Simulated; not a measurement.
# Rb₂CrCl₄: which moments are parallel?

Rb₂CrCl₄, monoclinic, space group C2/m (No. 12). Collinear spins, PBEsol+U. Red arrows stand for moments up, blue ones for moments down; the arrows' direction in space is only a way to draw them. Other atoms are drawn small. Thin lines mark a cell that repeats in the calculation.

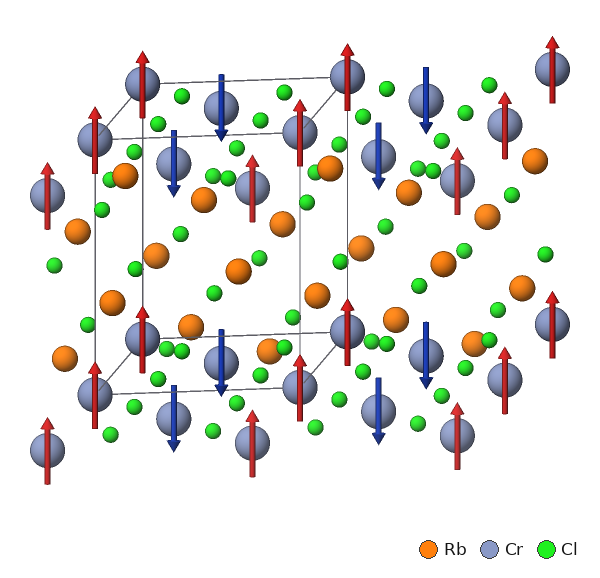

The Cr atoms carry 3.44 μB each, as the program attributes them to the atoms. Counted once each, as many moments point up as down, so the order is antiferromagnetic; the picture shows some atoms more than once. Seen from any one Cr atom, all four Cr at 5.03 Å are antiparallel. One run doesn't tell whether another order has a lower energy.

The run (SCF, PBEsol+U, spin-polarised, Rb2CrCl4, 14 atoms, k-mesh 3×6×4, cutoff 420 eV) took 21 s on 4 threads of Arm Neoverse V2, shared host.
